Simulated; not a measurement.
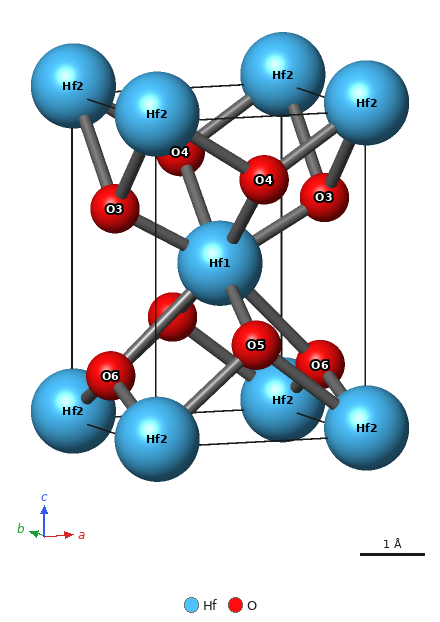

Fig. 1: The input geometry (ball-and-stick view of the cell of the calculation, seen slightly off an axis; atoms are numbered from 1 in the order of the input).

## Run report: HfO2, single-point calculation

HfO2 (6 atoms in the cell), computed with DFT r2SCAN, scalar-relativistic, plane waves, PAW, no spin polarisation.

The structure derives from a Materials Project entry. It belongs to a series of runs on one base structure; here: all atoms moved at random, sigma 0.1 A a component. Figures and captions count atoms from 1; the log counts them from 0 in places.

## Input
```yaml
crystal:
  lattice:
    - [3.5768243317, 0.0, 0.0]
    - [0.0, 3.5768243317, 0.0]
    - [0.0, 0.0, 5.2026739528]
  atoms:
    - { symbol: Hf, position: [0.501436478, 0.4880955322, 0.5065149428] }
    - { symbol: Hf, position: [0.0047250703, -0.0044288663, 0.0251139981] }
    - { symbol: O, position: [0.0014591271, 0.4906336606, 0.6912601482] }
    - { symbol: O, position: [0.5217831169, 0.0110957545, 0.8038707257] }
    - { symbol: O, position: [0.4764359792, -0.0087848475, 0.2984413699] }
    - { symbol: O, position: [-0.0058397716, 0.5233887666, 0.1747988152] }
basis:
  ecutwfc: 500
kpoints:
  mp_grid: { grid: [6, 6, 4] }
hamiltonian:
  xc: r2scan
scf:
  occupations: { method: gaussian, width: 0.05 }
output:
  forces: true
  stress: true
  eigenvalues: true
```

Machine: 1 thread of AMD EPYC (Zen 3), 189 GiB of memory available, shared host.

Command:
```bash
dft run input.yaml --threads 1 --pin off --max-ram 2560MiB --backend cpu --events-out ev --progress --plain --runs-dir out
```

## What the program printed
```
Engine: dft, x86_64-unknown-linux-gnu
Pseudopotentials: kind: paw
Pseudopotential: Hf, paw, valence charge 26, recommended cutoff 500 eV (meta_gga), Hf.paw
Pseudopotential: O, paw, valence charge 6, recommended cutoff 500 eV (meta_gga), O.paw
Functional definition: r2SCAN
  parameter k0 = 0.174
  parameter k1 = 0.065
  parameter a1 = 4.9479
  exchange = r2scan_x(k0 = k0, k1 = k1, a1 = a1)
  correlation = r2scan_c
Crystal: 6 atoms, lattice volume = 66.561 Å³
Basis set: ecut = 500 eV, 1707 PW (Γ), exchange–correlation on 108×108×160 points (64 copies of the dense FFT grid, shifted against one another)
Bands: 46, of which v1, the nominal top of the filled ones, is band 38 counted from 1 (37 counted from 0)
Symmetry: 1 space group operations
Space group: P1 (ITA 1), of the structure as read, at distance tolerance 4.1e-5 Å
k-points: 76 of 144 (time reversal used)
Non-local potential: Hf, projectors of the file, l = 0: 3, l = 1: 2, l = 2: 2, l = 3: 3
Non-local potential: O, projectors of the file, l = 0: 2, l = 1: 2, l = 2: 1
PAW form: soft (Blöchl's): semilocal exchange-correlation on the pseudo side does not see the compensation charge
PAW frozen core: Hf, regenerated for the run's functional (the file was generated under x = pbe(κ = 0.804, μ = 0.2195149727645171), c = pbe(β = 0.06672455060314922))
PAW frozen core: O, regenerated for the run's functional (the file was generated under x = pbe(κ = 0.804, μ = 0.2195149727645171), c = pbe(β = 0.06672455060314922))
PAW one-centre angular grid: Hf, 974 points (default); XC on 160 Gauss nodes
PAW one-centre angular grid: O, 302 points (default); XC on 160 Gauss nodes
Initial density: superposition of atomic densities (neutral atoms: chi_scale 0, normalization atom), corrected by the library's trained network
Initial wavefunctions: pseudopotential atomic-orbital guess
Functional: x = r2scan, c = r2scan; τ floored in thin density (d = 2e-4 eV/Å³)
SCF iter   1: F=—  HF=-33751.874438 eV  |F-HF|=—  |Δ(HF+E_count)|=         —  Δρ=1.10e-2  dr2=6.67e-2  dr2_τ=4.44e-1  ethr=1.77e-3  ⟨swp⟩=5.9  Hψ=11515  notcnv=0  defer=3
preconditioner: auto → Resta (q_TF=auto, 2.789 Å⁻¹)  ε∞=5.0  [insulator: Δε(μ)=5.034 eV  Ē_g=19.275 eV  σ=0.050 eV  W_gap=1.00  n_scr=28 (ndim 8)  ℏωp=38.6 eV  f_vac=0.058  D(μ)=0.00/eV (n_scr^D=0)  ε∞_Penn≈5.0]
SCF iter   2: F=—  HF=-33751.984836 eV  |F-HF|=—  |Δ(HF+E_count)|=   1.10e-1  Δρ=5.82e-3  dr2=1.70e-2  dr2_τ=2.60e-3  ethr=8.78e-5  ⟨swp⟩=2.1  Hψ=7366  notcnv=0  defer=238
SCF iter   3: F=—  HF=-33751.983477 eV  |F-HF|=—  |Δ(HF+E_count)|=   1.36e-3  Δρ=3.51e-3  dr2=3.45e-3  dr2_τ=7.93e-4  ethr=2.24e-5  ⟨swp⟩=2.0  Hψ=5187  notcnv=0  defer=162
automatic band count: iteration 3 solves 45 bands in place of 46: the levels show a gap, and the empty bands left out lie too high to hold charge; the band table lists the bands solved (type scf.n_extra_bands for more)
SCF iter   4: F=—  HF=-33751.983572 eV  |F-HF|=—  |Δ(HF+E_count)|=   9.53e-5  Δρ=9.45e-4  dr2=3.99e-4  dr2_τ=6.98e-5  ethr=4.55e-6  ⟨swp⟩=2.0  Hψ=4322  notcnv=0  defer=162
SCF iter   5: F=—  HF=-33751.983599 eV  |F-HF|=—  |Δ(HF+E_count)|=   2.70e-5  Δρ=1.93e-4  dr2=1.32e-5  dr2_τ=2.76e-6  ethr=5.25e-7  ⟨swp⟩=2.0  Hψ=5992  notcnv=0  defer=162
SCF iter   6: F=—  HF=-33751.983601 eV  |F-HF|=—  |Δ(HF+E_count)|=   1.78e-6  Δρ=8.48e-5  dr2=4.09e-6  dr2_τ=6.92e-7  ethr=1.73e-8  ⟨swp⟩=2.0  Hψ=5776  notcnv=0  defer=162
SCF iter   7: F=—  HF=-33751.983601 eV  |F-HF|=—  |Δ(HF+E_count)|=   4.19e-7  Δρ=1.59e-5  dr2=1.59e-7  dr2_τ=2.08e-8  ethr=5.38e-9  ⟨swp⟩=2.0  Hψ=5512  notcnv=0  defer=162
SCF iter   8: F=-33751.983601 eV  HF=-33751.983601 eV  |F-HF|=7.75e-8  |Δ(HF+E_count)|=   6.81e-8  Δρ=8.27e-6  dr2=4.17e-8  dr2_τ=6.13e-9  ethr=1.32e-10  ⟨swp⟩=9.6  Hψ=14892  notcnv=0
SCF 1 converged in 8 iterations: F = -33751.983601 eV  dr2 = 4.17e-8
  greatest PAW one-centre occupation: 0.999 electrons in one spin orbital (limit 2), on the Hf atom at site 1 (counted from 0), in its partial waves of l = 3
SCF converged after 8 iterations
Free energy (F): -33751.983601 eV
Harris-Foulkes:  -33751.983601 eV  (|F-HF|=7.75e-8)
Internal energy: -33751.983601 eV  (E = F + TS)
E sigma→0 (E₀):  -33751.983601 eV
Fermi energy:    17.289486 eV
--- Per-component energies (eV) ---
  E_band       = 16.766723
  E_kinetic    = 1553.595010
  E_local      = -11745.731211  (includes V_loc(G=0)·N_el)
  E_nonlocal   = -2303.879864
  E_hartree    = 5385.910152
  E_xc         = -862.827435
  E_vxc        = -1011.892545  (∫ρ·V_xc dr)
  E_paw        = -14544.281389  (= ΣΔE_a)
  E_vpaw       = 2697.421477  (= ΣTr[D̂ρ^β])
  E_aug_tail   = 0.004233  (compensation charges beyond the density's cutoff)
  E_vtau       = 55.429607  (kinetic-family band-sum trace: ∫τ·v_τ [+ j·A + Jᵃ·Aᵃ] dr)
  E_ewald      = -11235.288377
  E_core_change = 0.515280  (= ΣΔE_core)
  E_smearing   = -0.000000  (= −TS)
  E_closure    = 0.000000  (closes the sum)
  Σ components = -33751.983601   (vs F -33751.983601, Δ=0.00e0)
--- Forces (eV/Å), atoms counted from 1 ---
  atom   1  Hf    -0.02142725     0.07440788     0.97263104
  atom   2  Hf     0.40267354     2.36895296    -3.94172065
  atom   3  O      0.49518322     0.39823847    -0.68692968
  atom   4  O     -1.13690360    -0.37185775     0.22602629
  atom   5  O      0.68111874     0.79498877     0.69965313
  atom   6  O     -0.42069698    -3.26469855     2.73035969
  max |Σ_I F_I| component: 5.23e-5 eV/Å
--- Stress (GPa, compression-positive) ---
       -1.385390       0.629258       2.003154
        0.629260      13.717016      -3.407905
        2.003156      -3.407910       4.190486
  P = ⅓ Tr σ = 5.5074 GPa (55.074 kbar)
--- Band table (eV; the first three rows and the last of 76) ---
  k-point 0: bands = ["-47.4048", "-47.0895", "-15.7044", "-15.3755", "-15.3640", "-15.2567", "-15.1621", "-15.0234", "-4.5975", "-3.2688", "-2.6657", "-1.9690", "4.2315", "4.2329", "4.2509", "4.2622", "4.2693", "4.2778", "4.3220", "4.5813", "4.5849", "4.6060", "4.6117", "4.6195", "4.6361", "4.7142", "9.2118", "9.7028", "9.8922", "10.0087", "11.7073", "12.0483", "12.7689", "13.3591", "13.5883", "13.9594", "14.4673", "14.7771", "19.7723", "19.8284", "20.7824", "21.1515", "21.4921", "23.3350", "24.0449"]
  k-point 1: bands = ["-47.4047", "-47.0896", "-15.6574", "-15.3693", "-15.3598", "-15.2977", "-15.1836", "-15.0281", "-4.3848", "-3.2445", "-2.8899", "-2.0527", "4.2319", "4.2334", "4.2469", "4.2623", "4.2692", "4.2777", "4.3200", "4.5813", "4.5838", "4.6039", "4.6067", "4.6179", "4.6355", "4.6976", "9.7286", "9.9998", "10.1107", "10.3215", "11.2916", "11.5022", "12.7978", "13.2158", "13.5566", "13.6787", "14.0248", "14.8136", "19.9458", "20.1346", "20.9286", "20.9585", "22.2057", "23.7944", "24.1071"]
  k-point 2: bands = ["-47.4045", "-47.0897", "-15.5892", "-15.3828", "-15.3555", "-15.3445", "-15.2009", "-15.0328", "-4.0393", "-3.4340", "-3.0180", "-2.1497", "4.2323", "4.2338", "4.2432", "4.2623", "4.2691", "4.2775", "4.3181", "4.5812", "4.5823", "4.5986", "4.6059", "4.6169", "4.6350", "4.6819", "10.1848", "10.4467", "10.7607", "10.8858", "11.0502", "11.1522", "11.7992", "12.0822", "13.4898", "13.8561", "14.1276", "14.8518", "20.2576", "20.5688", "20.6311", "20.9700", "23.4030", "23.6782", "24.3021"]
  k-point 75: bands = ["-47.3936", "-47.0778", "-15.7147", "-15.6398", "-15.6246", "-15.4571", "-15.2842", "-15.2056", "-3.0320", "-2.6294", "-2.2947", "-2.2336", "4.2071", "4.2256", "4.2348", "4.2399", "4.2476", "4.2894", "4.2910", "4.5212", "4.5668", "4.5793", "4.5862", "4.6040", "4.6515", "4.6610", "9.4606", "9.8079", "10.2860", "10.4594", "11.9282", "12.2298", "12.3793", "12.8299", "12.9536", "13.1155", "14.3898", "14.7565", "20.4555", "20.8038", "21.6103", "21.8059", "21.8897", "22.2405", "22.4097"]
```

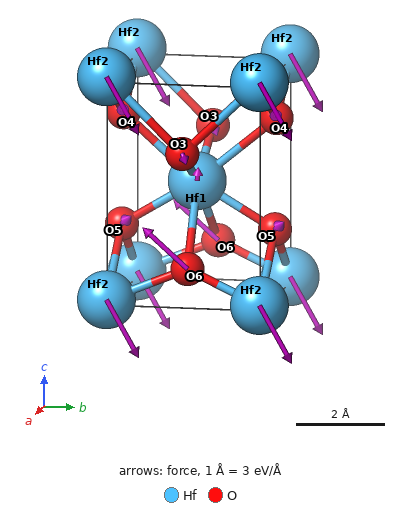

Fig. 2: Forces on the atoms as pink arrows (ball-and-stick view of the cell of the calculation, seen slightly off an axis; atoms are numbered from 1 in the order of the input). The largest act on Hf2 (4.62 eV/Å); O6 (4.28 eV/Å). The geometry is not a stationary point of this energy.

## Summary

- outcome: converged
- space group (tolerance 0.01 Å): P1 (1)
- electrons treated: 76
- free energy: −33751.9836 eV
- Fermi energy: 17.289 eV
- gap on the k-point mesh: 4.88 eV
- pressure: 5.51 GPa
- largest force (length of the vector): 4.616 eV/Å
- wall time: 2.6 min
- peak memory: 0.56 GiB

## Remarks

Spin–orbit coupling is left out, which matters for Hf.
